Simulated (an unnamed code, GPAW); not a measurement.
# CdClF (model structure): what the settings do to the optical spectrum

Settings are changed, step by step, from a base run on CdClF (model structure). The structure is a model built here, which may or may not match a known phase. The cell is first relaxed with the unnamed code.

Method: DFT, revPBE, plane-wave PAW (GPAW data sets), scalar-relativistic, RPA, optical limit, in GPAW 26.7.0.

### 1. The starting structure

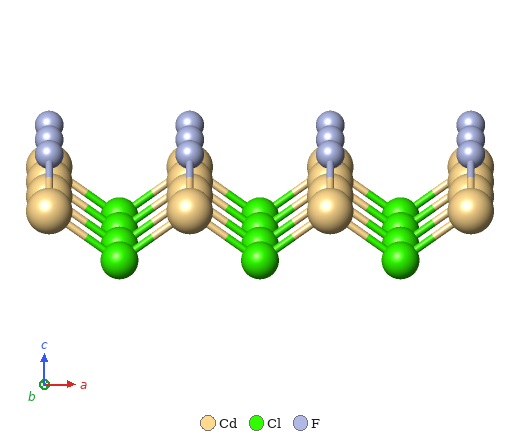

The starting structure, seen nearly edge on (cadmium orange, chlorine green, fluorine light blue). 3×3×1 cells are drawn. Some periodic images of atoms are drawn too.

The cell holds 3 atoms: 1 Cd, 1 Cl and 1 F. Its edges and angles: a = 3.603 Å, b = 3.603 Å, c = 28.881 Å, α = 90.0°, β = 90.0°, γ = 90.0°. The Cl of the upper face replaced by F in a single layer of CdCl2. Vacuum lies along c. The height across the vacuum is the one that the program set for its solve, not the one typed.

### 2. Relaxation

The structure was built or cut out here, so it is relaxed before any spectrum is computed.

This step: DFT, revPBE, plane-wave PAW, default files, scalar-relativistic, relaxation (unnamed code).

The input, input.yaml:

```yaml
crystal:
  lattice:
    - [3.60258843, 0.0, 0.0]
    - [0.0, 3.60258843, 0.0]
    - [0.0, 0.0, 18.87485745]
  atoms:
    - { symbol: Cd, position: [0.0, 0.0, 0.5] }
    - { symbol: Cl, position: [0.5, 0.0, 0.43270721] }
    - { symbol: F, position: [0.0, 0.5, 0.56729279] }
  periodic: [true, true, false]
kpoints:
  mp_grid: { grid: [6, 6, 1] }
scf:
  occupations: { method: fermi_dirac, width: 0.05 }
hamiltonian:
  xc: revpbe
output:
  forces: true
  stress: true
relax:
  f_tol: 0.02
  max_steps: 50
  cell: {}
```

On the command line:

```sh
dft run input.yaml --threads 1 --pin off --max-ram 4096MiB --backend cpu --events-out ev --progress --plain --runs-dir out
```

Numbers of over 12 decimals in the logs are rounded to 6 here.

Output:

```text
[...]
F+E_penalty+E_count = -10154.33155687 eV   max|allowed force component| = 5.563e-3 eV/Å   (the final SCF, on the basis selected at the relaxed cell)
  cell:  # Å, volume = 472.3695 Å³
    - [4.211946, 0.0, 0.0]
    - [0.0, 3.883232, 0.0]
    - [0.0, 0.0, 28.880567]
  atoms:
    - { symbol: Cd, position: [0.0, 0.0, 0.331300] }
    - { symbol: Cl, position: [0.5, 0.0, 0.283247] }
    - { symbol: F, position: [0.0, 0.5, 0.365776] }
[key lines of the parts left out:]
SCF converged after 6 iterations
Free energy (F): -10154.331557 eV
Fermi energy:    -5.958433 eV
P = ½ c Tr σ = -0.0046 N/m
```

Elapsed: 2.2 min, on 1 thread of Arm Neoverse V1, shared host; peak memory 0.56 GiB.

With the open boundary the program solves in a cell lengthened to 28.9 Å along the normal; volumes below are of that cell.

Relaxation path:

| step | energy less that of the first step (eV) | largest force component (eV/Å) | volume (Å³) |
| --- | --- | --- | --- |
| 1 | 0.0000 | 4.4262 | 374.83 |
| 2 | -0.8624 | 1.1931 | 401.52 |
| 3 | -0.9747 | 0.3301 | 418.99 |
| 4 | -0.9973 | 0.0035 | 434.06 |
| 5 | -0.9982 | 0.0369 | 438.78 |
| 6 | -0.9984 | 0.0097 | 439.78 |
| 7* | -1.0468 | 0.0100 | 439.78 |
| 8 | -1.0591 | 0.0162 | 453.21 |
| 9 | -1.0610 | 0.0128 | 469.51 |
| 10* | -1.0703 | 0.0134 | 469.51 |
| 11 | -1.0700 | 0.0056 | 472.37 |
| 12* | -1.0706 | 0.0056 | 472.37 |

Relaxation steps marked * repeat the geometry before them on a plane-wave basis chosen anew for their cell, so energy and pressure can jump there.

Forces are held to the 4 operations that the run works with; a distortion that breaks them can't arise in this run.

| cell as run | before | after | change |
| --- | --- | --- | --- |
| a (Å) | 3.603 | 4.212 | +16.9 % |
| b (Å) | 3.603 | 3.883 | +7.8 % |

The atoms that moved most (Å, along periodic axes as changes of fractional coordinates times the final cell, across vacuum about the mean position):

| atom | dx | dy | dz | length |
| --- | --- | --- | --- | --- |
| F3 | 0.000 | 0.000 | -0.144 | 0.144 |
| Cd1 | 0.000 | 0.000 | 0.131 | 0.131 |
| Cl2 | 0.000 | 0.000 | 0.013 | 0.013 |

Final coordinates:

```xyz
3
Lattice="4.2119 0.0000 0.0000 0.0000 3.8832 0.0000 0.0000 0.0000 28.8806" Properties=species:S:1:pos:R:3
Cd    0.0000    0.0000    9.5681
Cl    2.1060    0.0000    8.1803
F     0.0000    1.9416   10.5638
```

The relaxation ends with a largest force component of 0.0056 eV/Å.

### 3. Ground state

The self-consistent density comes first; it also tells whether there is a gap, which decides the occupations and the need for a Drude term.

This step: DFT, revPBE, plane-wave PAW (GPAW data sets), scalar-relativistic, ground state (GPAW 26.7.0).

The cell differs from the one that the last finished run ended in (c 28.881 → 18.875 Å).

The input, gs.py:

```python
from ase import Atoms
from ase.dft.bandgap import bandgap
from gpaw import GPAW, PW, FermiDirac

atoms = Atoms(['Cd', 'Cl', 'F'],
              cell=[[4.211946322900, 0.000000000000, 0.000000000000],
                    [0.000000000000, 3.883231615500, 0.000000000000],
                    [0.000000000000, 0.000000000000, 18.874857450000]],
              scaled_positions=[[0.000000000000, 0.000000000000, 0.510386034800],
                                [0.500000000000, 0.000000000000, 0.436860714400],
                                [0.000000000000, 0.500000000000, 0.563139285600]],
              pbc=[True, True, False])
atoms.calc = GPAW(mode=PW(400), xc='revPBE', kpts={'size': (5, 6, 1), 'gamma': True},
                  occupations=FermiDirac(0.05), maxiter=150, txt='gs.txt')
print('energy (eV)', atoms.get_potential_energy())
print('Fermi level (eV)', atoms.calc.get_fermi_level())
print('valence electrons', atoms.calc.get_number_of_electrons())
print('gap (eV)', bandgap(atoms.calc, output=None)[0])
print('direct gap (eV)', bandgap(atoms.calc, direct=True, output=None)[0])
atoms.calc.write('gs.gpw')
```

On the command line:

```sh
OMP_NUM_THREADS=1 python gs.py
```

Output:

```text
__  _  _
 | _ |_)|_||  |
 |__||  | ||/\| - 26.7.0

Versions:
  Python: 3.12.14
  ASE:    3.29.0
  Numpy:  2.5.5
  Scipy:  1.18.1
  Libxc:  7.0.0

Input parameters:
  mode=PW(ecut=400.0),
  kpts=MonkhorstPack(size=(5, 6, 1), gamma=True),
  maxiter=150,
  occupations=Occupations(name='fermi-dirac', width=0.05, fixmagmom=False),
  xc=XC(name='revPBE')

Diagonalizing LCAO Hamiltonian
Converting LCAO to pw mode
[...]
|         15 |         1.413 |     0.000 |
|         16 |         1.784 |     0.000 |

Gap: 3.230 eV
Transition (v -> c):
  (s=0, k=8, n=12, [0.40, 0.00, 0.00]) -> (s=0, k=0, n=13, [0.00, 0.00, 0.00])
Direct/indirect transitions are different
Direct gap: 3.293 eV
Transition at: (s=0, k=0, n=12, [0.00, 0.00, 0.00])
vacuum-level: 1.791  # V

--- standard output ---
energy (eV) -7.233452
Fermi level (eV) -4.377150
valence electrons 26.0
gap (eV) 3.229942
direct gap (eV) 3.292907
[key lines of the parts left out:]
Converged in 10 steps
Free energy:      -7.233452
dipole moment: (-26.337268, -27.128831, 0.025307)  # |e|*Ang
```

Numbers from this step:

| Quantity | Value |
| --- | --- |
| energy | -7.233 eV |
| Fermi energy | -4.377 eV |
| gap on the k-mesh | 3.230 eV |
| direct gap on the mesh | 3.293 eV |
| electrons | 26 |

There is a gap, 3.23 eV on this mesh (points off the mesh can give less), so no carriers' term is needed.

### 4. Bands for the response

The response needs many more empty bands than the density does.

This step: DFT, revPBE, plane-wave PAW (GPAW data sets), scalar-relativistic, bands at fixed density (GPAW 26.7.0).

The input, nscf.py:

```python
from ase.dft.bandgap import bandgap
from gpaw import GPAW, FermiDirac

calc = GPAW('gs.gpw').fixed_density(kpts={'size': (18, 18, 1), 'gamma': True}, nbands=65, convergence={'bands': 59},
                                    occupations=FermiDirac(0.001), txt='nscf.txt')
print('gap (eV)', bandgap(calc, output=None)[0])
print('direct gap (eV)', bandgap(calc, direct=True, output=None)[0])
print('top band over the Fermi level (eV)', min(calc.get_eigenvalues(kpt=k)[58] for k in range(len(calc.get_ibz_k_points()))) - calc.get_fermi_level())
calc.write('full.gpw', mode='all')
```

On the command line:

```sh
OMP_NUM_THREADS=1 python nscf.py
```

Output:

```text
Diagonalizing LCAO Hamiltonian
Converting LCAO to pw mode
convergence criteria:
- Maximum integral of absolute [eigenst]ate change: 4e-08 eV^2 / valence electron
maximum number of iterations: 150

SCF iterations
|iter     |      energy | eigst |  dens |
|iter:   1||             | +3.55 |       |
|iter:   2||             | +2.16 |       |
|iter:   3||             | +1.15 |       |
[...]
|iter:  12||             | -6.40 |       |
|iter:  13||             | -6.99 |       |
|iter:  14||             | -7.47c|       |
SCF steps: 14
  __  _  _
 | _ |_)|_||  |
 |__||  | ||/\| - 26.7.0

Versions:
  Python: 3.12.14
  ASE:    3.29.0
  Numpy:  2.5.5
  Scipy:  1.18.1
  Libxc:  7.0.0

Input parameters:
  mode=PW(ecut=400.0),
  convergence={'bands': 59},
  gpts=array([20, 18, 90]),
  kpts=MonkhorstPack(size=(18, 18, 1), gamma=True),
  maxiter=150,
  nbands=65,
  occupations=Occupations(name='fermi-dirac', width=0.001, fixmagmom=False),
  parallel={},
  xc=XC(name='revPBE')

--- standard output ---
gap (eV) 3.222872
direct gap (eV) 3.292907
top band over the Fermi level (eV) 19.003354
```

Read-outs, printed or worked out from the files:

| Quantity | Value |
| --- | --- |
| gap on the k-mesh | 3.223 eV |

### 5. Dielectric function, RPA

Local fields let the induced charge screen the field inside the cell, which as a rule lowers ε, most along directions where the density is uneven.

This step: DFT, revPBE, plane-wave PAW (GPAW data sets), scalar-relativistic, RPA, optical limit (GPAW 26.7.0).

The input, df.py:

```python
from gpaw.response.df import DielectricFunction

df = DielectricFunction('full.gpw', frequencies={'type': 'nonlinear', 'domega0': 0.03, 'omega2': 8},
                        ecut=50,
                        eta=0.1,
                        nbands=59,
                        truncation='2D',
                        txt='df.txt')
for direction in ['x', 'y', 'z']:
    df.get_polarizability(xc='RPA', direction=direction, filename=f'df_{direction}.csv')
```

On the command line:

```sh
OMP_NUM_THREADS=1 python df.py
```

Output:

```text
Using integrator: PointIntegrator
NonLinearFrequencyDescriptor(from 0.000 to 43.235 eV, 446 points)
Nonperiodic BCs:  [False False  True]
Using integrator: PointIntegrator
NonLinearFrequencyDescriptor(from 0.000 to 43.235 eV, 446 points)
Nonperiodic BCs:  [False False  True]

Calculating chi0 body with:
    Ground state adapter containing:
    Number of spins: 1
    Number of kpoints: 324
    Number of irreducible kpoints: 100
    Number of completely occupied states: 13
    Number of partially occupied states: 13

    Linear response parametrization:
    q_c: [0.0, 0.0, 0.0]
[...]
Calculating chi0 optical extensions with:
    Ground state adapter containing:
    Number of spins: 1
    Number of kpoints: 324
    Number of irreducible kpoints: 100
    Number of completely occupied states: 13
    Number of partially occupied states: 13

    Linear response parametrization:
    Number of frequency points: 446
    Planewave cutoff: 50.0
    Number of bands: 59
    Number of planewaves: 249
    Broadening (eta): 0.1
Integrating chi0 head and wings.

Symmetries of q_c:
    Direct symmetries (Uq -> q): 4
    Indirect symmetries (TUq -> q): 4
In total 8 allowed symmetries.

100 groups of equivalent kpoints. 69.135802% reduction.

Integral kind: spectral function wings
```

Read-outs, printed or worked out from the files:

- static polarisability along x: 0.6596 Å
- strongest absorbance peak: 10.68 eV
- peak absorbance: 5.472 %

The absorbance of the free sheet has structure finer than the step of the table below, so its rows give means over 1 eV, whole bins alone (the curve runs from 0 to 19.0 eV). Peaks (eV: height): E ∥ x 5.8: 3.82, 8.8: 4.79, 10.7: 5.46, 13.4: 3.81; E ∥ y 6.2: 2.90, 10.6: 4.84, 12.2: 4.85, 14.9: 3.68.

Values under the direct gap are tails of Lorentzian lines. The absorbance of the free sheet by photon energy; means over each step:

| photon energy (eV) | E ∥ x (%) | E ∥ y (%) |
| --- | --- | --- |
| 1 | 0.00240 | 0.00156 |
| 2 | 0.0120 | 0.00863 |
| 3 | 0.0588 | 0.163 |
| 4 | 1.34 | 0.631 |
| 5 | 2.62 | 0.847 |
| 6 | 2.90 | 2.16 |
| 7 | 2.46 | 1.87 |
| 8 | 2.96 | 1.75 |
| 9 | 4.12 | 2.46 |
| 10 | 3.70 | 3.35 |
| 11 | 4.59 | 4.35 |
| 12 | 3.11 | 4.66 |
| 13 | 3.18 | 3.69 |
| 14 | 3.32 | 2.78 |
| 15 | 2.50 | 3.33 |
| 16 | 2.59 | 3.20 |
| 17 | 2.62 | 2.50 |
| 18 | 2.47 | 2.23 |

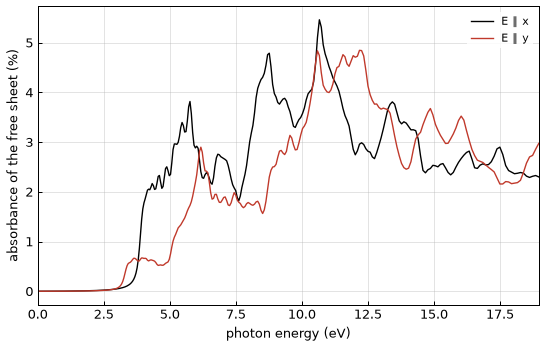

Absorbance of the free sheet against photon energy.

### 6. Fewer bands

Transitions reach only as high as the empty bands summed, and the bands left out also lower the static response.

df.py: that of step 5 with these lines changed.

```diff
@@ -5,6 +5,6 @@
                         eta=0.1,
-                        nbands=59,
+                        nbands=28,
                         truncation='2D',
                         txt='df.txt')
-for direction in ['x', 'y', 'z']:
+for direction in ['x']:
     df.get_polarizability(xc='RPA', direction=direction, filename=f'df_{direction}.csv')
```

On the command line:

```sh
OMP_NUM_THREADS=1 python df.py
```

Output:

```text
Using integrator: PointIntegrator
NonLinearFrequencyDescriptor(from 0.000 to 35.512 eV, 418 points)
Nonperiodic BCs:  [False False  True]
Using integrator: PointIntegrator
NonLinearFrequencyDescriptor(from 0.000 to 35.512 eV, 418 points)
Nonperiodic BCs:  [False False  True]

Calculating chi0 body with:
    Ground state adapter containing:
    Number of spins: 1
    Number of kpoints: 324
    Number of irreducible kpoints: 100
    Number of completely occupied states: 13
    Number of partially occupied states: 13

    Linear response parametrization:
    q_c: [0.0, 0.0, 0.0]
[...]
Calculating chi0 optical extensions with:
    Ground state adapter containing:
    Number of spins: 1
    Number of kpoints: 324
    Number of irreducible kpoints: 100
    Number of completely occupied states: 13
    Number of partially occupied states: 13

    Linear response parametrization:
    Number of frequency points: 418
    Planewave cutoff: 50.0
    Number of bands: 28
    Number of planewaves: 249
    Broadening (eta): 0.1
Integrating chi0 head and wings.

Symmetries of q_c:
    Direct symmetries (Uq -> q): 4
    Indirect symmetries (TUq -> q): 4
In total 8 allowed symmetries.

100 groups of equivalent kpoints. 69.135802% reduction.

Integral kind: spectral function wings
```

Read-outs, printed or worked out from the files:

```
static polarisability along x : 0.6245 Å
strongest absorbance peak     : 5.757 eV
peak absorbance               : 3.757 %
```

The runs together. Absorbance of the free sheet against photon energy; read off at these points:

| photon energy (eV) | base run (%) | fewer bands (%) |
| --- | --- | --- |
| 0.0 | 0 | 0 |
| 1.0 | 0.00214 | 0.00211 |
| 2.0 | 0.0112 | 0.0110 |
| 3.0 | 0.0483 | 0.0477 |
| 4.0 | 1.71 | 1.69 |
| 5.0 | 2.33 | 2.29 |
| 5.8 | 3.65 | 3.59 |
| 6.0 | 2.90 | 2.85 |
| 7.0 | 2.68 | - |
| 8.0 | 2.90 | - |
| 8.8 | 4.65 | - |
| 9.0 | 3.93 | - |
| 10.0 | 3.55 | - |
| 10.7 | 5.39 | - |
| 11.0 | 4.57 | - |
| 12.0 | 2.78 | - |
| 13.0 | 3.09 | - |
| 13.4 | 3.80 | - |
| 14.0 | 3.34 | - |
| 15.0 | 2.53 | - |
| 16.0 | 2.65 | - |
| 17.0 | 2.54 | - |
| 17.5 | 2.89 | - |
| 18.0 | 2.38 | - |

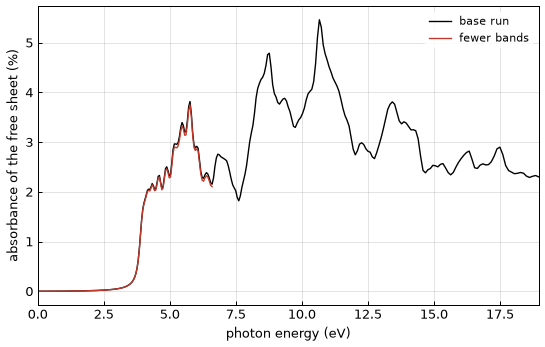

Absorbance of the free sheet, plotted against photon energy.

The static polarisability goes from 0.660 to 0.624 Å.

### 7. Scissors of 0.5 eV

A scissors shift moves all empty bands up rigidly, as a cheap stand-in for the quasiparticle correction.

df.py: that of step 6 with these lines changed.

```diff
@@ -5,4 +5,5 @@
                         eta=0.1,
-                        nbands=28,
+                        nbands=59,
                         truncation='2D',
+                        eshift=0.5,
                         txt='df.txt')
```

On the command line:

```sh
OMP_NUM_THREADS=1 python df.py
```

Output:

```text
Using integrator: PointIntegrator
NonLinearFrequencyDescriptor(from 0.000 to 43.235 eV, 446 points)
Nonperiodic BCs:  [False False  True]
Using integrator: PointIntegrator
NonLinearFrequencyDescriptor(from 0.000 to 43.235 eV, 446 points)
Nonperiodic BCs:  [False False  True]

Calculating chi0 body with:
    Ground state adapter containing:
    Number of spins: 1
    Number of kpoints: 324
    Number of irreducible kpoints: 100
    Number of completely occupied states: 13
    Number of partially occupied states: 13

    Linear response parametrization:
    q_c: [0.0, 0.0, 0.0]
[...]
Calculating chi0 optical extensions with:
    Ground state adapter containing:
    Number of spins: 1
    Number of kpoints: 324
    Number of irreducible kpoints: 100
    Number of completely occupied states: 13
    Number of partially occupied states: 13

    Linear response parametrization:
    Number of frequency points: 446
    Planewave cutoff: 50.0
    Number of bands: 59
    Number of planewaves: 249
    Broadening (eta): 0.1
Integrating chi0 head and wings.

Symmetries of q_c:
    Direct symmetries (Uq -> q): 4
    Indirect symmetries (TUq -> q): 4
In total 8 allowed symmetries.

100 groups of equivalent kpoints. 69.135802% reduction.

Integral kind: spectral function wings
```

This step gave:

```
static polarisability along x : 0.6184 Å
strongest absorbance peak     : 11.18 eV
peak absorbance               : 5.750 %
```

The absorbance of the free sheet has structure finer than the step of the table below, so its rows give means over 1 eV, whole bins alone (the curve runs from 0 to 19.0 eV). Peaks (eV: height): base run 5.8: 3.82, 8.8: 4.79, 10.7: 5.46, 13.4: 3.81; scissors of 0.5 eV 6.2: 4.09, 9.2: 5.06, 11.2: 5.75, 14.0: 3.97.

The runs together. The absorbance of the free sheet by photon energy; means over each step:

| photon energy (eV) | base run (%) | scissors of 0.5 eV (%) |
| --- | --- | --- |
| 1 | 0.00240 | 0.00180 |
| 2 | 0.0120 | 0.00841 |
| 3 | 0.0588 | 0.0304 |
| 4 | 1.34 | 0.418 |
| 5 | 2.62 | 2.39 |
| 6 | 2.90 | 3.42 |
| 7 | 2.46 | 2.69 |
| 8 | 2.96 | 2.46 |
| 9 | 4.12 | 4.31 |
| 10 | 3.70 | 3.83 |
| 11 | 4.59 | 4.67 |
| 12 | 3.11 | 3.94 |
| 13 | 3.18 | 2.97 |
| 14 | 3.32 | 3.65 |
| 15 | 2.50 | 2.93 |
| 16 | 2.59 | 2.57 |
| 17 | 2.62 | 2.71 |
| 18 | 2.47 | 2.71 |

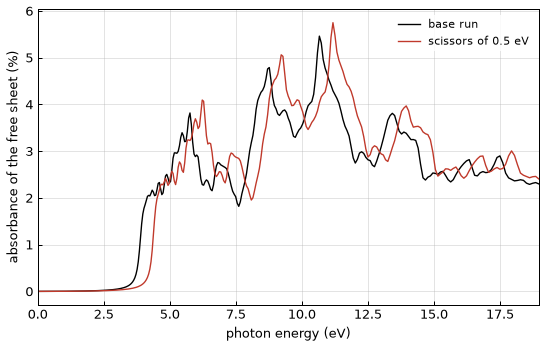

Absorbance of the free sheet, plotted against photon energy.

The static polarisability goes from 0.660 to 0.618 Å and the strongest peak goes from 10.7 to 11.2 eV.

(Part 1 of 2 ends here.)

[Machine, clock and banner lines and Python warnings are left out of the logs.]

[Logs are printed without paths, hosts, clocks, repeated set-up lines and the standing remarks that a program may print on its own settings, such as how far it seeks lower states.]

[Hosts, paths, dates, database ids (printed as entryN), source tags and the programs' standing remarks are cut or masked in the printed files.]
